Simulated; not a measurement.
# AlAs (F-43m): zone-centre modes against carrier density

Aim: how far do free carriers move the optical modes of AlAs (F-43m)?

Main program and level: unnamed code; DFT LDA, scalar-relativistic, plane waves, PAW; PAW set soft_1.

### Step 1. Starting point

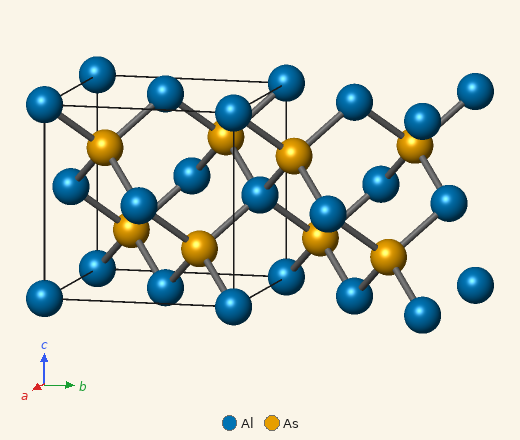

Start, viewed slightly off an axis; aluminium blue, arsenic orange. 1×2×1 cells are drawn. This picture shows the conventional cell, with its axes. Bonds to atoms that aren't drawn are left out. Some periodic images of atoms are drawn too.

### Step 2. Bringing the structure to rest

Harmonic phonons are second derivatives at a point where the forces vanish, and they are wanted at zero stress, so atoms and cell are relaxed first.

Contents of input.yaml:

```yaml
crystal:
  lattice:
    - [0.0, 2.8304, 2.8304]
    - [2.8304, 0.0, 2.8304]
    - [2.8304, 2.8304, 0.0]
  atoms:
    - { symbol: Al, position: [0.0, 0.0, 0.0] }
    - { symbol: As, position: [0.75, 0.75, 0.75] }
kpoints:
  mp_grid: { grid: [8, 8, 8] }
hamiltonian:
  xc: lda
  pseudopotentials: { kind: paw, paw: { folder: soft_1 }, xc_functional: pbe }
scf:
  occupations: { method: gaussian, width: 0.02 }
output:
  forces: true
  stress: true
  eigenvalues: true
  write_density: true
  write_potential: true
  elf: true
  volumetric_format: npy
relax:
  adjacent_minimum: "off"
  f_tol: 0.005
  max_steps: 80
  cell: { stress_tol: 0.05 }
```

Command:

```sh
> dft run input.yaml --threads 8 --pin off --max-ram 16384MiB --backend cpu --events-out ev --progress --plain --runs-dir out
```

Numbers of over 12 decimals in the logs are rounded to 6 here.

Log:

```text
Engine: dft, aarch64-unknown-linux-gnu
Pseudopotentials: kind: paw
Pseudopotential: Al, paw, valence charge 3, recommended cutoff 420 eV (normal), soft_1/Al.paw
Pseudopotential: As, paw, valence charge 15, recommended cutoff 420 eV (normal), soft_1/As.paw
Functional definition: SPW92
  exchange = slater_x
  correlation = pw_c
Crystal: 2 atoms, lattice volume = 45.350 Å³
Basis set: ecut = 420 eV, 893 PW (Γ)
Bands: 13, of which v1, the nominal top of the filled ones, is band 9 counted from 1 (8 counted from 0)
Symmetry: 24 space group operations
Space group: F-43m (ITA 216), of the structure as read, at distance tolerance 3.6e-5 Å
k-points: 29 of 512 (time reversal used)
Non-local potential: Al, projectors of the file, l = 0: 2, l = 1: 2, l = 2: 1
Non-local potential: As, projectors of the file, l = 0: 2, l = 1: 2, l = 2: 3, l = 3: 1
PAW form: soft (Blöchl's): semilocal exchange-correlation on the pseudo side does not see the compensation charge
PAW frozen core: Al, regenerated for the run's functional, and the local potential with it (the file was generated under x = pbe(κ = 0.804, μ = 0.219515), c = pbe(β = 0.066725))
PAW frozen core: As, regenerated for the run's functional, and the local potential with it (the file was generated under x = pbe(κ = 0.804, μ = 0.219515), c = pbe(β = 0.066725))
PAW one-centre angular grid: Al, 110 points (default); XC on 64 Gauss nodes
PAW one-centre angular grid: As, 590 points (default); XC on 64 Gauss nodes
Initial density: superposition of atomic densities (chi_scale 0.1, normalization cell, long waves kept (reshape's long-wave potential 0.00 eV rms))
Initial wavefunctions: pseudopotential atomic-orbital guess
Functional: x = slater, c = lda
SCF iter   1: F=—  HF=-5287.747978 eV  |F-HF|=—  |Δ(HF+E_count)|=         —  Δρ=3.72e-2  dr2=7.57e-1  ethr=3.10e-3  ⟨swp⟩=5.8  Hψ=2323  notcnv=0
preconditioner: auto → none  [insulator: Δε(μ)=1.907 eV  Ē_g=10.126 eV  σ=0.020 eV  W_gap=1.00  n_scr=14 (ndim 8)  ℏωp=15.6 eV  f_vac=0.000  D(μ)=0.00/eV (n_scr^D=0)  ε∞_Penn≈3.4]
SCF iter   2: F=—  HF=-5287.519507 eV  |F-HF|=—  |Δ(HF+E_count)|=   2.28e-1  Δρ=1.57e-2  dr2=8.33e-2  ethr=3.10e-3  ⟨swp⟩=2.1  Hψ=759  notcnv=0
SCF iter   3: F=—  HF=-5287.494717 eV  |F-HF|=—  |Δ(HF+E_count)|=   2.48e-2  Δρ=4.28e-3  dr2=8.68e-3  ethr=4.63e-4  ⟨swp⟩=2.7  Hψ=737  notcnv=0
SCF iter   4: F=—  HF=-5287.491156 eV  |F-HF|=—  |Δ(HF+E_count)|=   3.56e-3  Δρ=8.94e-4  dr2=2.05e-4  ethr=4.82e-5  ⟨swp⟩=2.1  Hψ=751  notcnv=0
SCF iter   5: F=—  HF=-5287.491113 eV  |F-HF|=—  |Δ(HF+E_count)|=   4.39e-5  Δρ=1.74e-4  dr2=5.22e-6  ethr=1.14e-6  ⟨swp⟩=2.5  Hψ=525  notcnv=0
SCF iter   6: F=—  HF=-5287.491113 eV  |F-HF|=—  |Δ(HF+E_count)|=   4.82e-7  Δρ=2.08e-5  dr2=6.99e-8  ethr=5.56e-10  ⟨swp⟩=6.5  Hψ=2212  notcnv=0
SCF iter   7: F=-5287.491113 eV  HF=-5287.491113 eV  |F-HF|=4.98e-10  |Δ(HF+E_count)|=   2.14e-8  Δρ=9.28e-7  dr2=2.87e-10  ethr=3.89e-10  ⟨swp⟩=8.3  Hψ=2600  notcnv=0
SCF 1 converged in 7 iterations: F = -5287.491113 eV  dr2 = 2.87e-10
  greatest PAW one-centre occupation: 0.999 electrons in one spin orbital (limit 2), on the As atom at site 1 (counted from 0), in its partial waves of l = 2
relax step   1: F+E_penalty+E_count = -5287.49111308 eV  Δ(F+E_penalty+E_count) = +0.000e0 eV  max|allowed force component| = 9.570e-17 eV/Å  Δτ_max = 0.0000 Å  P = -1.235 GPa  Ω = 45.350 Å³  (7 SCF iters, dr2 threshold 1.00e-7 eV, accepted)
Crystal: 2 atoms, lattice volume = 44.688 Å³
Initial density: handed on by an earlier stage of this run
Initial wavefunctions: those handed on with the density
iter 1 solved again at ethr=2.16e-6 eV; its pass at ethr=3.10e-3 eV (dr2=3.89e-4 eV) is discarded
SCF iter   1: F=—  HF=-5287.494263 eV  |F-HF|=—  |Δ(HF+E_count)|=         —  Δρ=7.22e-4  dr2=3.60e-4  ethr=2.16e-6  ⟨swp⟩=2.0  Hψ=2613  notcnv=0
preconditioner: auto → none  [insulator: Δε(μ)=1.339 eV  Ē_g=9.945 eV  σ=0.020 eV  W_gap=1.00  n_scr=14 (ndim 8)  ℏωp=15.7 eV  f_vac=0.001  D(μ)=0.00/eV (n_scr^D=0)  ε∞_Penn≈3.5]
SCF iter   2: F=—  HF=-5287.494134 eV  |F-HF|=—  |Δ(HF+E_count)|=   1.29e-4  Δρ=2.80e-4  dr2=3.77e-5  ethr=2.00e-6  ⟨swp⟩=2.2  Hψ=466  notcnv=0
SCF iter   3: F=—  HF=-5287.494120 eV  |F-HF|=—  |Δ(HF+E_count)|=   1.47e-5  Δρ=6.77e-5  dr2=3.29e-6  ethr=2.10e-7  ⟨swp⟩=2.4  Hψ=633  notcnv=0
SCF iter   4: F=-5287.494118 eV  HF=-5287.494118 eV  |F-HF|=3.56e-8  |Δ(HF+E_count)|=   1.78e-6  Δρ=2.07e-5  dr2=1.17e-7  ethr=1.11e-9  ⟨swp⟩=7.0  Hψ=2385  notcnv=0
SCF 2 converged in 4 iterations: F = -5287.494118 eV  dr2 = 1.17e-7
relax step   2: F+E_penalty+E_count = -5287.49411789 eV  Δ(F+E_penalty+E_count) = -3.005e-3 eV  max|allowed force component| = 3.310e-17 eV/Å  Δτ_max = 0.0000 Å  P = -0.166 GPa  Ω = 44.688 Å³  energy of the carried Pulay correction = +8.259e-5 eV  (4 SCF iters, dr2 threshold 2.00e-7 eV, accepted)
Crystal: 2 atoms, lattice volume = 44.587 Å³
iter 1 solved again at ethr=5.23e-8 eV; its pass at ethr=3.10e-3 eV (dr2=9.42e-6 eV) is discarded
SCF iter   1: F=—  HF=-5287.494185 eV  |F-HF|=—  |Δ(HF+E_count)|=         —  Δρ=1.16e-4  dr2=8.81e-6  ethr=5.23e-8  ⟨swp⟩=2.1  Hψ=2532  notcnv=0
preconditioner: auto → none  [insulator: Δε(μ)=1.325 eV  Ē_g=9.953 eV  σ=0.020 eV  W_gap=1.00  n_scr=14 (ndim 8)  ℏωp=15.7 eV  f_vac=0.001  D(μ)=0.00/eV (n_scr^D=0)  ε∞_Penn≈3.5]
SCF iter   2: F=—  HF=-5287.494182 eV  |F-HF|=—  |Δ(HF+E_count)|=   3.00e-6  Δρ=4.91e-5  dr2=1.06e-6  ethr=4.90e-8  ⟨swp⟩=2.5  Hψ=478  notcnv=0
SCF iter   3: F=—  HF=-5287.494182 eV  |F-HF|=—  |Δ(HF+E_count)|=   3.78e-7  Δρ=1.20e-5  dr2=1.03e-7  ethr=5.90e-9  ⟨swp⟩=2.3  Hψ=623  notcnv=0
SCF iter   4: F=-5287.494182 eV  HF=-5287.494182 eV  |F-HF|=5.53e-10  |Δ(HF+E_count)|=   5.57e-8  Δρ=3.52e-6  dr2=3.12e-9  ethr=3.82e-10  ⟨swp⟩=7.7  Hψ=2109  notcnv=0
SCF 3 converged in 4 iterations: F = -5287.494182 eV  dr2 = 3.12e-9
relax step   3: F+E_penalty+E_count = -5287.49418157 eV  Δ(F+E_penalty+E_count) = -6.368e-5 eV  max|allowed force component| = 3.900e-17 eV/Å  Δτ_max = 0.0000 Å  P = +0.005 GPa  Ω = 44.587 Å³  energy of the carried Pulay correction = +9.530e-5 eV  (4 SCF iters, dr2 threshold 6.88e-8 eV, accepted)
Initial wavefunctions: pseudopotential atomic-orbital guess (no wavefunctions were taken with the density)
iter 1 solved again at ethr=1.41e-7 eV; its pass at ethr=3.10e-3 eV (dr2=2.54e-5 eV) is discarded
SCF iter   1: F=—  HF=-5287.494093 eV  |F-HF|=—  |Δ(HF+E_count)|=         —  Δρ=1.09e-5  dr2=1.49e-8  ethr=1.41e-7  ⟨swp⟩=2.9  Hψ=3340  notcnv=0
preconditioner: auto → none  [insulator: Δε(μ)=1.324 eV  Ē_g=9.952 eV  σ=0.020 eV  W_gap=1.00  n_scr=14 (ndim 8)  ℏωp=15.7 eV  f_vac=0.001  D(μ)=0.00/eV (n_scr^D=0)  ε∞_Penn≈3.5]
SCF iter   2: F=—  HF=-5287.494093 eV  |F-HF|=—  |Δ(HF+E_count)|=   4.37e-9  Δρ=5.80e-6  dr2=5.09e-9  ethr=8.30e-11  ⟨swp⟩=2.2  Hψ=633  notcnv=0
SCF iter   3: F=—  HF=-5287.494093 eV  |F-HF|=—  |Δ(HF+E_count)|=   1.41e-9  Δρ=1.49e-6  dr2=5.74e-10  ethr=2.83e-11  ⟨swp⟩=2.0  Hψ=492  notcnv=0
SCF iter   4: F=-5287.494093 eV  HF=-5287.494093 eV  |F-HF|=1.46e-11  |Δ(HF+E_count)|=  9.91e-11  Δρ=3.94e-7  dr2=1.43e-11  ethr=1.00e-12  ⟨swp⟩=4.2  Hψ=1775  notcnv=0
SCF 4 converged in 4 iterations: F = -5287.494093 eV  dr2 = 1.43e-11
relax step   4: F+E_penalty+E_count = -5287.49409272 eV  Δ(F+E_penalty+E_count) = +8.886e-5 eV  max|allowed force component| = 4.886e-17 eV/Å  Δτ_max = 0.0000 Å  P = +0.002 GPa  Ω = 44.587 Å³  stress off target by 1.91e-3 GPa  SCF on the basis re-selected at this cell (its energy is not comparable with the rows above)  (4 SCF iters)
basis re-selected at this cell: Δ(F+E_penalty+E_count) = +8.886e-5 eV, ΔP = -0.003 GPa vs the last step (what re-selecting the basis moved, of the pressure what is left beyond the Pulay correction that the steps carried, after the strain that the cell walked since its last selection, with what the two solves' SCF thresholds leave and, on support functions, any second-order correction that the steps lacked; it is no m [...]
SCF converged after 4 iterations
Free energy (F): -5287.494093 eV
Harris-Foulkes:  -5287.494093 eV  (|F-HF|=1.46e-11)
Internal energy: -5287.494093 eV  (E = F + TS)
E sigma→0 (E₀):  -5287.494093 eV
Fermi energy:    6.707099 eV
--- Per-component energies (eV) ---
  E_band       = -274.265820
  E_kinetic    = 121.813557
  E_local      = -2373.729172  (includes V_loc(G=0)·N_el)
  E_nonlocal   = -378.880893
  E_hartree    = 1291.380278
  E_xc         = -107.992280
  E_vxc        = -103.983246  (∫ρ·V_xc dr)
  E_paw        = -2377.620210  (= ΣΔE_a)
  E_vpaw       = -122.246685  (= ΣTr[D̂ρ^β])
  E_aug_tail   = -0.000017  (compensation charges beyond the density's cutoff)
  E_ewald      = -1464.596301
  E_core_change = 2.130946  (= ΣΔE_core)
  E_smearing   = -0.000000  (= −TS)
  E_closure    = 0.000000  (closes the sum)
  Σ components = -5287.494093   (vs F -5287.494093, Δ=0.00e0)
--- Forces (eV/Å), atoms counted from 1 ---
  atom   1  Al    -0.00000000     0.00000000     0.00000000
  atom   2  As     0.00000000     0.00000000    -0.00000000
  max |Σ_I F_I| component: 9.66e-17 eV/Å
--- Stress (GPa, compression-positive) ---
        0.001913       0.000000       0.000000
        0.000000       0.001913       0.000000
        0.000000       0.000000       0.001913
  P = ⅓ Tr σ = 0.0019 GPa (0.019 kbar)
--- Band table (eV; the first three rows and the last of 29) ---
  k-point 0: bands = [... 5 lower, -5.9580, 6.0452, 6.0452, 6.0452, 8.0291, 10.3419, 10.3419, 10.3419]
  k-point 1: bands = [... 5 lower, -5.8029, 4.5865, 5.8826, 5.8826, 8.7979, 10.6260, 10.6260, 10.7304]
  k-point 2: bands = [... 5 lower, -5.3724, 2.6026, 5.5623, 5.5623, 8.6131, 10.9623, 10.9623, 12.4703]
  k-point 28: bands = [... 5 lower, -3.9273, 0.9120, 2.7924, 3.1611, 10.3065, 11.7059, 11.7313, 12.0531]
--- Relaxed structure (3 steps of the walk, 3 accepted, 1 SCFs on fresh bases) ---
  F+E_penalty+E_count = -5287.49409272 eV   max|allowed force component| = 4.886e-17 eV/Å   (the final SCF, on the basis selected at the relaxed cell)
  cell:  # Å, volume = 44.5866 Å³
    - [0, 2.814437, 2.814437]
    - [2.814437, 0, 2.814437]
    - [2.814437, 2.814437, 0]
  atoms:
    - { symbol: Al, position: [0, 0, 0] }
    - { symbol: As, position: [0.750000, 0.750000, 0.750000] }
```

Run time: 1.9 s. Hardware: 8 threads of Arm Neoverse V2, shared host; peak memory 0.35 GiB.

The steps of the relaxation:

| step | energy less that of the first step (eV) | largest force component (eV/Å) | pressure (GPa) | volume (Å³) |
| --- | --- | --- | --- | --- |
| 1 | 0.0000 | 0.0000 | -1.23 | 45.35 |
| 2 | -0.0030 | 0.0000 | -0.17 | 44.69 |
| 3 | -0.0031 | 0.0000 | 0.00 | 44.59 |
| 4* | -0.0030 | 0.0000 | 0.00 | 44.59 |

Relaxation steps marked * repeat the geometry before them on a plane-wave basis chosen anew for their cell, so energy and pressure can jump there.

Forces are held to the 24 operations that the run works with; a distortion that breaks them can't arise in this run.

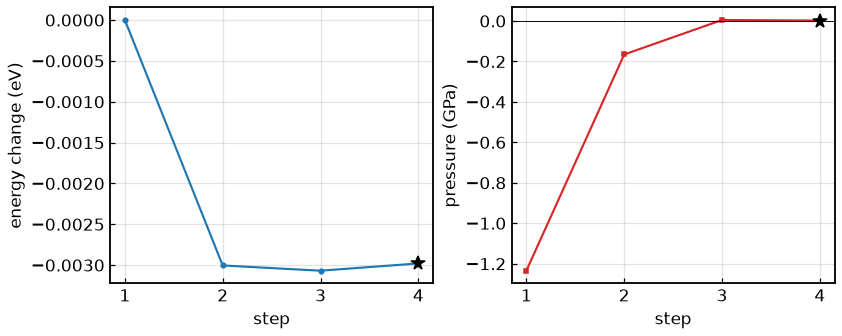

Energy and pressure along the relaxation. Stars mark steps on a basis chosen anew.

| conventional cell, symmetrised | before | after | change |
| --- | --- | --- | --- |
| a (Å) | 5.661 | 5.629 | -0.6 % |
| b (Å) | 5.661 | 5.629 | -0.6 % |
| c (Å) | 5.661 | 5.629 | -0.6 % |
| volume (Å³/atom) | 22.67 | 22.29 | -1.7 % |

The relaxed structure:

```
Al As
1.0
     0.00000    2.81444    2.81444
     2.81444    0.00000    2.81444
     2.81444    2.81444    0.00000
Al As
1 1
Direct
  0.00000 0.00000 0.00000
  0.75000 0.75000 0.75000
```

This step gave:

- pressure: 0.001913 GPa
- gap on the k-mesh: 1.324 eV
- volume per atom: 22.29 Å³

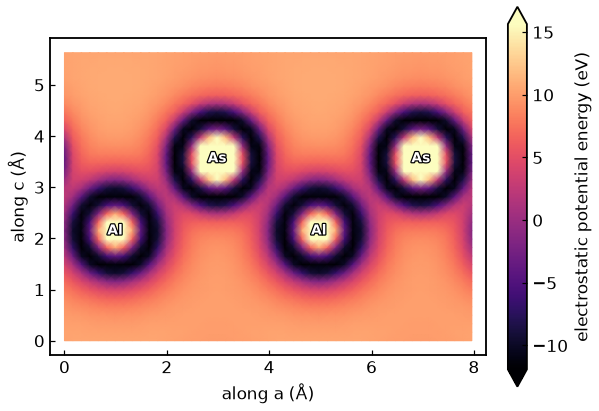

Electrostatic potential energy in the ac plane of a cell with a along [110], b along [-110] and c along [001] of the cube at fractional y = 0.000, with atoms of Al and As within 0.2 Å of it. With pseudopotentials it is smooth inside the atoms' cores, unlike the true potential. The map starts off the cell's origin, so that atoms lie inside it.

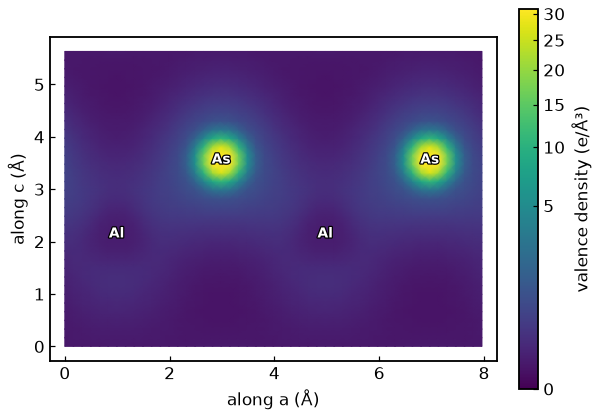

Valence density in the ac plane of a cell with a along [110], b along [-110] and c along [001] of the cube at fractional y = 0.000, with atoms of Al and As within 0.2 Å of it. It is the smooth field of the valence electrons, not physical close to the nuclei. The map starts off the cell's origin, so that atoms lie inside it. The colour scale is stretched toward low values.

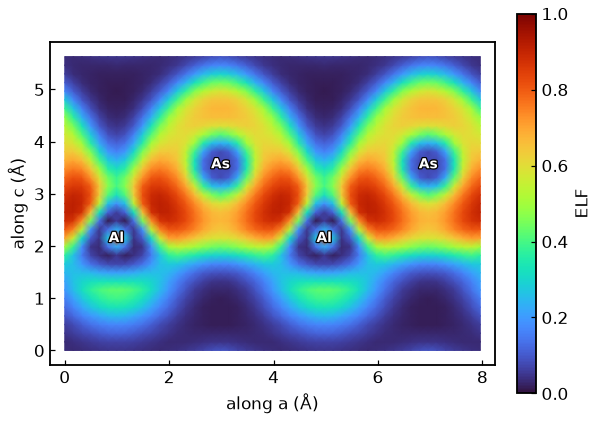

ELF in the ac plane of a cell with a along [110], b along [-110] and c along [001] of the cube at fractional y = 0.000, with atoms of Al and As within 0.2 Å of it. It is the smooth field of the valence electrons, not physical close to the nuclei. The map starts off the cell's origin, so that atoms lie inside it.

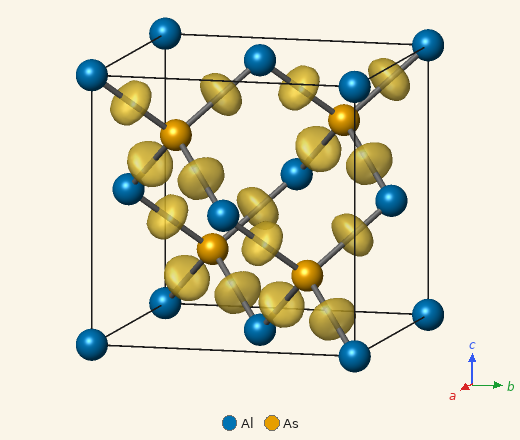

Surface of ELF = 0.83. Bonds to atoms that aren't drawn are left out.

In this step the volume went from 22.67 to 22.29 Å³/atom.

### Step 3. Tight relaxation

Phonons need small forces and stress, so the relaxation is finished with tight tolerances on 8×8×8 k points.

input.yaml, the sections that differ from step 2:

```yaml
crystal:
  lattice:
    - [0.0, 2.8144367009, 2.8144367009]
    - [2.8144367009, 0.0, 2.8144367009]
    - [2.8144367009, 2.8144367009, 0.0]
  atoms:
    - { symbol: Al, position: [0.0, 0.0, 0.0] }
    - { symbol: As, position: [0.75, 0.75, 0.75] }
scf:
  occupations: { method: fixed }
output:
  forces: true
  stress: true
  eigenvalues: true
relax:
  adjacent_minimum: "off"
  f_tol: 0.001
  max_steps: 60
  cell: { stress_tol: 0.01 }
# kpoints, hamiltonian: as in step 2
```

Log:

```text
[...]
Crystal: 2 atoms, lattice volume = 44.587 Å³
Basis set: ecut = 420 eV, 893 PW (Γ)
Bands: 13, of which v1, the nominal top of the filled ones, is band 9 counted from 1 (8 counted from 0)
Symmetry: 24 space group operations
[...]
k-points: 29 of 512 (time reversal used)
[...]
k-point 28: bands = [... 5 lower, -3.9273, 0.9120, 2.7924, 3.1611, 10.3065, 11.7059, 11.7313, 12.0531]
--- Relaxed structure (1 steps of the walk, 1 accepted, 1 SCFs on fresh bases) ---
[...]
cell:  # Å, volume = 44.5866 Å³
    - [0.0, 2.8144367009, 2.8144367009]
    - [2.8144367009, 0.0, 2.8144367009]
    - [2.8144367009, 2.8144367009, 0.0]
  atoms:
    - { symbol: Al, position: [0.0, 0.0, 0.0] }
    - { symbol: As, position: [0.75, 0.75, 0.75] }
[key lines of the parts left out:]
SCF converged after 5 iterations
Free energy (F): -5287.494093 eV
Fermi energy:    6.045210 eV
P = ⅓ Tr σ = 0.0019 GPa (0.019 kbar)
```

The job ended after 1.1 s (8 threads; peak memory 0.34 GiB; 4.9 s of CPU time).

Little changed from the start: no atom moved by 0.005 Å and no cell edge by 0.1 %.

Numbers from this step:

```
pressure : 0.001916 GPa
```

The forces vanish by symmetry and the pressure is 0.002 GPa, within the tolerances set. The cell now holds 22.29 Å³/atom.

### Step 4. Ground state of a member: no carriers

The cell of the neutral crystal is kept with no carriers. The bands are sampled on 36×36×36 points with Fermi-Dirac filling of 0.03 eV.

input.yaml, the sections that differ from step 3:

```yaml
kpoints:
  mp_grid: { grid: [36, 36, 36] }
scf:
  occupations: { method: fermi_dirac, width: 0.03 }
# crystal, hamiltonian, output: as in step 3
# relax: removed
```

Log:

```text
[...]
Crystal: 2 atoms, lattice volume = 44.587 Å³
Basis set: ecut = 420 eV, 893 PW (Γ)
Bands: 13, of which v1, the nominal top of the filled ones, is band 9 counted from 1 (8 counted from 0)
Symmetry: 24 space group operations
[...]
k-points: 1240 of 46656 (time reversal used)
[...]
SCF iter   1: F=—  HF=-5287.760080 eV  |F-HF|=—  |Δ(HF+E_count)|=         —  Δρ=3.79e-2  dr2=7.68e-1  ethr=3.10e-3  ⟨swp⟩=6.0  Hψ=101246  notcnv=0
[...]
SCF iter   7: F=-5287.495944 eV  HF=-5287.495944 eV  |F-HF|=3.71e-10  |Δ(HF+E_count)|=   1.71e-8  Δρ=7.84e-7  dr2=1.88e-10  ethr=3.96e-10  ⟨swp⟩=5.0  Hψ=75133  notcnv=0
SCF 1 converged in 7 iterations: F = -5287.495944 eV  dr2 = 1.88e-10
[...]
SCF converged after 7 iterations
Free energy (F): -5287.495944 eV
[...]
Internal energy: -5287.495944 eV  (E = F + TS)
E sigma→0 (E₀):  -5287.495944 eV
Fermi energy:    6.728831 eV
[...]
--- Stress (GPa, compression-positive) ---
        0.004702      -0.000000      -0.000000
       -0.000000       0.004702       0.000000
       -0.000000       0.000000       0.004702
  P = ⅓ Tr σ = 0.0047 GPa (0.047 kbar)
--- Band table (eV; the first three rows and the last of 1240) ---
  k-point 0: bands = [... 5 lower, -5.9591, 6.0439, 6.0439, 6.0439, 8.0283, 10.3417, 10.3417, 10.3417]
  k-point 1: bands = [... 5 lower, -5.9514, 5.9268, 6.0349, 6.0349, 8.1215, 10.3470, 10.3581, 10.3581]
  k-point 2: bands = [... 5 lower, -5.9281, 5.6308, 6.0085, 6.0085, 8.3385, 10.3730, 10.4058, 10.4058]
  k-point 1239: bands = [... 5 lower, -3.9289, 0.9115, 2.7916, 3.1604, 10.3060, 11.7052, 11.7311, 12.0527]
```

Run time: 12 s. Hardware: 8 threads; peak memory 1.1 GiB.

The forces vanish by symmetry.

(Continued in part 2 of 2.)

[Logs are printed without paths, hosts, clocks, repeated set-up lines and the standing remarks that a program may print on its own settings, such as how far it seeks lower states.]

[Hosts, paths, dates, database ids (printed as entryN), source tags and the programs' standing remarks are cut or masked in the printed files.]
